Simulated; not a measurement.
# SiH3 (doublet): from Hartree-Fock to the top rungs at distance H1–H2 along a hydrogen transfer = 0.842 Å, 6-31G, part 2 of 2

Gaussian basis; 6-31G, core rule «outside noble gas», up to 5 orbitals frozen. The steps go on from the part before.

## 12. CASSCF and MRCISD+Q, 3 electrons in 3 orbitals

Contents of in.yaml:

```yaml
crystal:
  periodic: [false, false, false]
  atoms:
    - {symbol: H, position_ang: [-2.400570, 0.047936, 0.000000]}
    - {symbol: H, position_ang: [-1.558570, 0.047936, 0.000000]}
    - {symbol: Si, position_ang: [0.123430, 0.047936, 0.000000]}
    - {symbol: H, position_ang: [0.519864, -1.431577, 0.000000]}
basis:
  gaussian: {orbitals: 6-31G}
magnetization: {spin_polarized: false, initial_magnetization: 1}
correlation: {method: fic_mrcisd_q, electrons: outside_noble_gas, active_space: {window: {electrons: 3, orbitals: 3}}}
```

Run with:

```bash
> dft run in.yaml --threads 1 --pin off --events-out ev --progress --plain --max-ram 2393MiB
```

Standard output, cut to the lines that bear on the results:

```text
Functional definition: HF
  name "HF"
  cite "Fock, Z. Phys. 61, 126 (1930) doi:10.1007/BF01340294"
  parent pbe
[...]
236 factors; integrals over basis functions are off by at most 7.9e-4 eV
[...]
mean field -7904.39463397 eV, -290.4811450073 hartree, gradient 1.3e-6 eV, S^2 0.750000; 6 other end points of the search recorded, 0 dependent functions left out
reference -7904.39463397 eV, -290.4811450073 hartree; 9, 8 occupied and 10, 11 virtual orbitals, 236 factors
state -7904.96533136 eV, -290.5021177495 hartree
contracted CI cycle   1: correlation 0.00000000 eV, 0.0000000000 hartree, residual 7.37e0 eV
contracted CI cycle   2: correlation -1.35292078 eV, -0.0497189217 hartree, residual 1.99e0 eV
contracted CI cycle   3: correlation -1.45633285 eV, -0.0535192450 hartree, residual 1.04e0 eV
contracted CI cycle   4: correlation -1.48729515 eV, -0.0546570886 hartree, residual 5.42e-1 eV
[...]
contracted CI cycle   6: correlation -1.49966724 eV, -0.0551117546 hartree, residual 1.61e-1 eV
contracted CI cycle   7: correlation -1.50035087 eV, -0.0551368776 hartree, residual 8.83e-2 eV
contracted CI cycle   8: correlation -1.50058644 eV, -0.0551455344 hartree, residual 4.64e-2 eV
contracted CI cycle   9: correlation -1.50064434 eV, -0.0551476625 hartree, residual 2.48e-2 eV
contracted CI cycle  10: correlation -1.50065853 eV, -0.0551481838 hartree, residual 1.21e-2 eV
contracted CI cycle  11: correlation -1.50066234 eV, -0.0551483239 hartree, residual 5.80e-3 eV
contracted CI cycle  12: correlation -1.50066330 eV, -0.0551483592 hartree, residual 3.11e-3 eV
contracted CI cycle  13: correlation -1.50066355 eV, -0.0551483683 hartree, residual 1.62e-3 eV
contracted CI cycle  14: correlation -1.50066361 eV, -0.0551483706 hartree, residual 6.69e-4 eV
state -7904.96533136 eV, -290.5021177495 hartree; corrected -7906.55342757 eV, -290.5604792090 hartree
Total energy: -7906.55342757 eV, -290.5604792090 hartree
```

Run time: 0.36 s. Hardware: 1 thread of Arm Neoverse V2, shared host.

From the report: 5 determinants; active occupations 1.97, 1.00, 0.03.

## 13. CASSCF and NEVPT2, 3 electrons in 3 orbitals

Changes to in.yaml since step 12:

```diff
@@ -10,2 +10,2 @@
 magnetization: {spin_polarized: false, initial_magnetization: 1}
-correlation: {method: fic_mrcisd_q, electrons: outside_noble_gas, active_space: {window: {electrons: 3, orbitals: 3}}}
+correlation: {method: sc_nevpt2, electrons: outside_noble_gas, active_space: {window: {electrons: 3, orbitals: 3}}}
```

Same command.

Standard output:

```text
Functional definition: HF
  name "HF"
  cite "Fock, Z. Phys. 61, 126 (1930) doi:10.1007/BF01340294"
  parent pbe
  exchange = exact_x
  correlation = 0
236 factors; integrals over basis functions are off by at most 7.9e-4 eV
mean field evaluation 1: about -7903.9515 eV, gradient 8.3e0 eV
mean field evaluation 2: about -7903.9513 eV, gradient 8.3e0 eV
mean field evaluation 4: about -7904.3936 eV, gradient 3.4e-1 eV
mean field evaluation 8: about -7904.3946 eV, gradient 1.1e-4 eV
mean field evaluation 16: about -7903.6596 eV, gradient 5.8e-5 eV
mean field evaluation 32: about -7903.6596 eV, gradient 1.7e-2 eV
mean field -7904.39463397 eV, -290.4811450073 hartree, gradient 1.3e-6 eV, S^2 0.750000; 6 other end points of the search recorded, 0 dependent functions left out
reference -7904.39463397 eV, -290.4811450073 hartree; 9, 8 occupied and 10, 11 virtual orbitals, 236 factors
state -7904.96533136 eV, -290.5021177495 hartree
state -7904.96533136 eV, -290.5021177495 hartree; corrected -7905.97313478 eV, -290.5391538423 hartree
Total energy: -7905.97313478 eV, -290.5391538423 hartree
```

Wall time 0.21 s (1 thread of Arm Neoverse V2, shared host).

From the report: 5 determinants; active occupations 1.97, 1.00, 0.03.

## 14. CASSCF and MRCISD+Q, 7 electrons in 7 orbitals

Changes to in.yaml since step 13:

```diff
@@ -10,2 +10,2 @@
 magnetization: {spin_polarized: false, initial_magnetization: 1}
-correlation: {method: sc_nevpt2, electrons: outside_noble_gas, active_space: {window: {electrons: 3, orbitals: 3}}}
+correlation: {method: fic_mrcisd_q, electrons: outside_noble_gas, active_space: {window: {electrons: 7, orbitals: 7}, shells: [{species: H, l: s, shell: 1}, {species: Si, l: s, shell: 3}, {species: Si, l: p, shell: 3}]}}
```

Launched as before.

Standard output, cut to the lines that bear on the results:

```text
Functional definition: HF
  name "HF"
  cite "Fock, Z. Phys. 61, 126 (1930) doi:10.1007/BF01340294"
  parent pbe
[...]
389 factors; integrals over basis functions are off by at most 7.4e-8 eV
[...]
mean field -7904.39466135 eV, -290.4811460135 hartree, gradient 1.2e-6 eV, S^2 0.750000; 6 other end points of the search recorded, 0 dependent functions left out
reference -7904.39466135 eV, -290.4811460135 hartree; 9, 8 occupied and 10, 11 virtual orbitals, 389 factors
state -7905.89070033 eV, -290.5361244321 hartree
contracted CI cycle   1: correlation 0.00000000 eV, 0.0000000000 hartree, residual 5.13e0 eV
contracted CI cycle   2: correlation -0.58984199 eV, -0.0216762932 hartree, residual 1.28e0 eV
contracted CI cycle   3: correlation -0.62172246 eV, -0.0228478790 hartree, residual 3.11e-1 eV
contracted CI cycle   4: correlation -0.62354847 eV, -0.0229149836 hartree, residual 8.34e-2 eV
contracted CI cycle   5: correlation -0.62368874 eV, -0.0229201386 hartree, residual 2.22e-2 eV
contracted CI cycle   6: correlation -0.62369947 eV, -0.0229205326 hartree, residual 6.34e-3 eV
contracted CI cycle   7: correlation -0.62370024 eV, -0.0229205610 hartree, residual 1.75e-3 eV
contracted CI cycle   8: correlation -0.62370029 eV, -0.0229205630 hartree, residual 4.53e-4 eV
state -7905.89070033 eV, -290.5361244321 hartree; corrected -7906.52524867 eV, -290.5594436533 hartree
Total energy: -7906.52524867 eV, -290.5594436533 hartree
Checks for a lower state left out: starts, orbital_swaps
```

Run time: 1.5 s. Hardware: 1 thread of Arm Neoverse V2, shared host.

From the report: 625 determinants; active occupations 1.98, 1.97, 1.93, 1.00, 0.07, 0.03, 0.02.

## 15. CASSCF and NEVPT2, 7 electrons in 7 orbitals

Contents of in.yaml:

```yaml
crystal:
  periodic: [false, false, false]
  atoms:
    - {symbol: H, position_ang: [-2.400570, 0.047936, 0.000000]}
    - {symbol: H, position_ang: [-1.558570, 0.047936, 0.000000]}
    - {symbol: Si, position_ang: [0.123430, 0.047936, 0.000000]}
    - {symbol: H, position_ang: [0.519864, -1.431577, 0.000000]}
basis:
  gaussian: {orbitals: 6-31G}
magnetization: {spin_polarized: false, initial_magnetization: 1}
correlation: {method: sc_nevpt2, electrons: outside_noble_gas, active_space: {window: {electrons: 7, orbitals: 7}, shells: [{species: H, l: s, shell: 1}, {species: Si, l: s, shell: 3}, {species: Si, l: p, shell: 3}]}}
```

The command is unchanged.

Standard output:

```text
Functional definition: HF
  name "HF"
  cite "Fock, Z. Phys. 61, 126 (1930) doi:10.1007/BF01340294"
  parent pbe
  exchange = exact_x
  correlation = 0
389 factors; integrals over basis functions are off by at most 7.4e-8 eV
mean field evaluation 1: about -7903.9515 eV, gradient 8.3e0 eV
mean field evaluation 2: about -7903.9513 eV, gradient 8.3e0 eV
mean field evaluation 4: about -7904.3936 eV, gradient 3.4e-1 eV
mean field evaluation 8: about -7904.3947 eV, gradient 1.1e-4 eV
mean field evaluation 16: about -7903.6596 eV, gradient 7.5e-5 eV
mean field evaluation 32: about -7903.6596 eV, gradient 1.8e-2 eV
mean field -7904.39466135 eV, -290.4811460135 hartree, gradient 1.2e-6 eV, S^2 0.750000; 6 other end points of the search recorded, 0 dependent functions left out
reference -7904.39466135 eV, -290.4811460135 hartree; 9, 8 occupied and 10, 11 virtual orbitals, 389 factors
state -7905.89070033 eV, -290.5361244321 hartree
state -7905.89070033 eV, -290.5361244321 hartree; corrected -7906.33734892 eV, -290.5525384650 hartree
Total energy: -7906.33734892 eV, -290.5525384650 hartree
Checks for a lower state left out: starts, orbital_swaps
```

It took 1.1 s on 1 thread of Arm Neoverse V2, shared host.

From the report: 625 determinants; active occupations 1.98, 1.97, 1.93, 1.00, 0.07, 0.03, 0.02.

## 16. Full CI

Changes to in.yaml since step 15:

```diff
@@ -10,2 +10,2 @@
 magnetization: {spin_polarized: false, initial_magnetization: 1}
-correlation: {method: sc_nevpt2, electrons: outside_noble_gas, active_space: {window: {electrons: 7, orbitals: 7}, shells: [{species: H, l: s, shell: 1}, {species: Si, l: s, shell: 3}, {species: Si, l: p, shell: 3}]}}
+correlation: {method: fci, electrons: outside_noble_gas}
```

The command is unchanged.

Standard output, cut to the lines that bear on the results:

```text
Functional definition: HF
  name "HF"
  cite "Fock, Z. Phys. 61, 126 (1930) doi:10.1007/BF01340294"
  parent pbe
[...]
389 factors; integrals over basis functions are off by at most 7.4e-8 eV
[...]
mean field -7904.39466135 eV, -290.4811460135 hartree, gradient 1.2e-6 eV, S^2 0.750000; 6 other end points of the search recorded, 0 dependent functions left out
[...]
determinant -7904.39466135 eV, -290.4811460135 hartree, with singles and doubles -7906.50505195 eV, -290.5587014376 hartree
determinant -7903.65963510 eV, -290.4541342971 hartree, with singles and doubles -7905.80112815 eV, -290.5328327150 hartree
5 core orbitals not correlated: weight in the atoms' cores, before any rotation towards them, 1.000 or more for the frozen orbitals, at most 0.000 for the correlated occupied ones
reference -7904.39466135 eV, -290.4811460135 hartree; 4, 3 occupied and 10, 11 virtual orbitals, 389 factors
state -7906.53651591 eV, -290.5598577169 hartree
Total energy: -7906.53651591 eV, -290.5598577169 hartree
```

It took 1.3 s on 1 thread of Arm Neoverse V2, shared host.

From the report: 176,132 determinants, symmetry A''.

## 17. How many determinants matter

Natural occupations of the FCI state about the gap (report; correlated orbitals 1 to 10): 1.972, 1.963, 1.917, 0.997, 0.069, 0.036, 0.020, 0.007, 0.007, 0.005. The count of effectively unpaired electrons, Σ n²(2 − n)², is 1.06; a single determinant of this spin has 1.

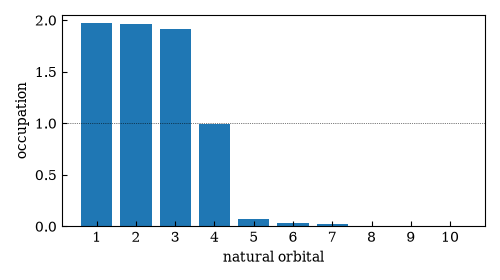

Natural occupations of the FCI state.

## 18. All levels against the top one

The yardstick is full CI for this spin, exact in this basis with these frozen cores. Rows without a time come out of other runs: HF, MP2 and CCSD of CCSD(T), CCSDT of CCSDT(Q), CASSCF and MRCISD of the multireference runs.

Differences are taken before rounding.

```csv
method,energy from the lowest RHF (meV),from FCI (meV),time
RHF,0.0,+2141.9,
UHF,-45.9,+2096.0,
RMP2,-1464.2,+677.7,
UMP2,-1460.3,+681.6,
CISD,-2034.2,+107.7,0.33 s
RCCSD,-2110.2,+31.7,
UCCSD,-2109.4,+32.5,
RCCSD(T),-2131.3,+10.5,0.39 s
UCCSD(T),-2131.4,+10.5,0.51 s
BCCD(T),-2131.4,+10.5,0.45 s
RCCSDT,-2140.3,+1.6,
UCCSDT,-2140.4,+1.5,
CISDTQ,-2140.3,+1.6,0.72 s
RCCSDT(Q),-2141.4,+0.5,1.5 s
UCCSDT(Q),-2141.4,+0.4,1.8 s
RCCSDTQ,-2141.8,+0.1,7.5 s
UCCSDTQ,-2141.9,0.0,9.5 s
CASSCF pair,-570.7,+1571.2,
NEVPT2 pair,-1578.5,+563.4,0.21 s
MRCISD pair,-2071.4,+70.5,
MRCISD+Q pair,-2158.8,-16.9,0.36 s
CASSCF valence,-1496.1,+645.8,
NEVPT2 valence,-1942.7,+199.2,1.1 s
MRCISD valence,-2119.8,+22.1,
MRCISD+Q valence,-2130.6,+11.3,1.5 s
FCI,-2141.9,0,1.3 s
```

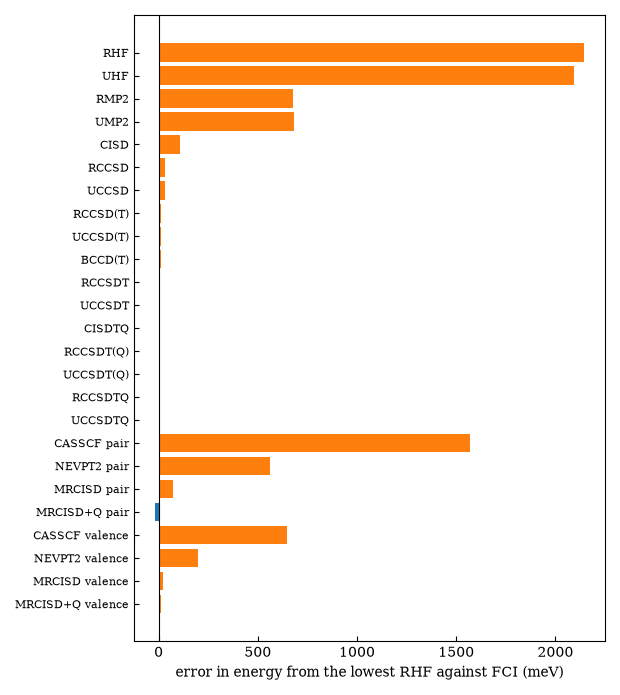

Error of each method against FCI.

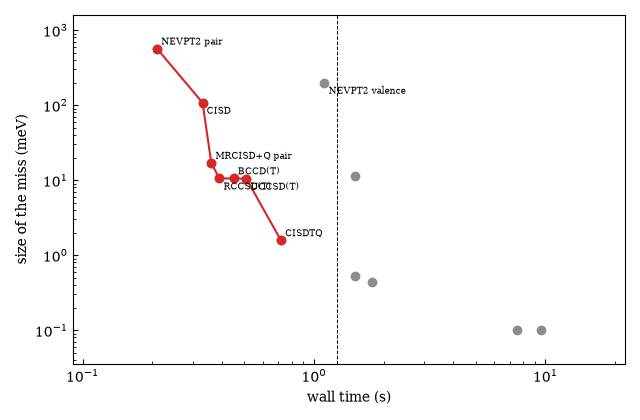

Miss against cost. Red marks the levels that no quicker level drawn beats (of those quicker than the yardstick), and the dashed line is the time of FCI. Only those levels and the largest misses are named. Misses under 0.1 meV are drawn at that value. Times are from a shared host. Runs this short are mostly start-up, so their order is noise.

## 19. What came out

The summary covers parts 1 to 2.

| quantity | value |
| --- | --- |
| FCI below the RHF energy | -2.1419 eV |
| RMP2 from FCI | +677.7 meV |
| UMP2 from FCI | +681.6 meV |
| RCCSD from FCI | +31.7 meV |
| RCCSD(T) from FCI | +10.5 meV |
| UCCSD(T) from FCI | +10.5 meV |
| RCCSDT(Q) from FCI | +0.5 meV |
| UCCSDT(Q) from FCI | +0.4 meV |
| NEVPT2 pair from FCI | +563.4 meV |
| MRCISD+Q pair from FCI | -16.9 meV |
| NEVPT2 valence from FCI | +199.2 meV |
| levels within 1 kcal/mol (43 meV) | RCCSD, UCCSD, RCCSD(T), UCCSD(T), BCCD(T), RCCSDT, UCCSDT, CISDTQ, RCCSDT(Q), UCCSDT(Q), RCCSDTQ, UCCSDTQ, MRCISD+Q pair, MRCISD valence, MRCISD+Q valence |
| T1 diagnostic | 0.019 |
| effectively unpaired electrons | 1.06 |

In words: RCCSD(T) lands +10.5 meV from the yardstick (0.5 % of the correlation energy). MRCISD+Q pair falls below full CI: the +Q correction isn't variational, and the cores differ from full CI's. One determinant dominates. Of the multireference levels listed MRCISD+Q valence comes nearest in total energy (+11.3 meV), which doesn't show that its space is the better one. These misses are within one basis, not against nature; the frozen cores of restricted and unrestricted runs differ, which can shift their rows.
